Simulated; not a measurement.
# A sum rule for CaO

Lime (CaO), space group Fm3̄m (No. 225), a = 4.813 Å. The response was computed with LDA, for independent particles, on a mesh of 12 × 12 × 12 k-points with the bands interpolated in between, with Gaussian lines of 0.17 eV full width.

By the Kramers–Kronig relation, ε₂ at all energies fixes ε₁ at zero, which with the ions held still is ε∞.

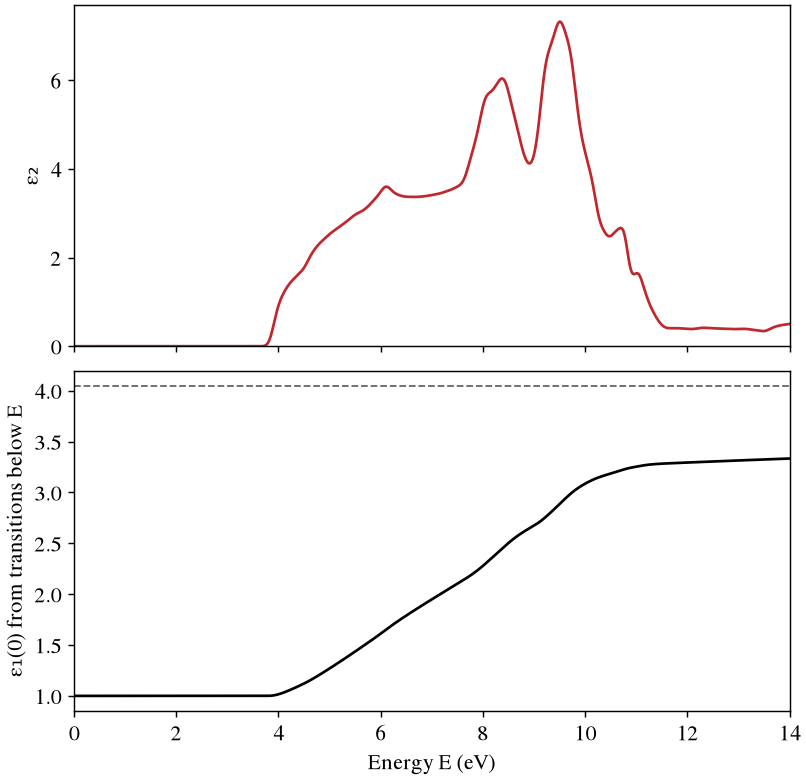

The lower curve adds up the transitions by ε₁(0) = 1 + (2/π) ∫ ε₂(E)/E dE, from zero to the energy on the axis. The dashed line marks where the run's own curve of ε₁ starts, 4.05. Half of what exceeds 1 is reached at 8.5 eV; transitions above 12 eV add 0.75. The integral ends at 3.33; the missing 0.71 belongs to transitions beyond the plot. Weighted with E instead of 1/E, the same integral counts electrons: up to 14 eV it comes to 2.9 electrons for each CaO.

Without local fields ε∞ as a rule comes out larger than with them. Excitons are missing, so measured absorption is stronger near its onset. LDA as a rule gives too small a gap, and with it too large a dielectric constant.

Run time: 3.1 s on 4 threads of Intel Xeon at 2.60GHz (Ice Lake), shared host (SCF, optical response and bands, LDA, CaO, 2 atoms, k-mesh 8×8×8, cutoff 420 eV, dense mesh 12×12×12).
